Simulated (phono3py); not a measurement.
# CaO: how well the lattice conducts heat

Lime (CaO, space group Fm3̄m, No. 225), a = 4.708 Å. LDA force constants from the unnamed code, conductivity by phono3py; third-order terms from a 4 × 4 × 4 supercell, between atoms up to 4.9 Å apart, 23 × 23 × 23 phonon wavevectors.

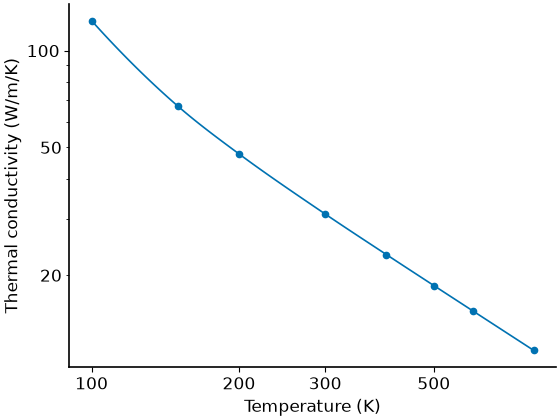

At 300 K the lattice conducts 31 W/m/K. From 300 K up the conductivity falls as T to the power −1.00, close to the 1/T that scattering between three phonons gives. Three-phonon scattering and scattering by natural isotopes are included in the relaxation-time approximation, which counts normal processes as resistive and so tends to lie low. Four-phonon processes, which would lower the values, aren't included, nor are surfaces and defects, which limit real samples at low temperature.

Unless a measurement is named, the values are calculated.

Cost of the run (phono3py, three-phonon scattering from given force constants, LDA, CaO, 2 atoms in the unit cell, supercell 4×4×4, third-order supercell 4×4×4, dense mesh 23×23×23): 4.6 min of wall time on 8 threads of Arm Neoverse V2, shared host. The earlier runs whose files it reads are not counted.
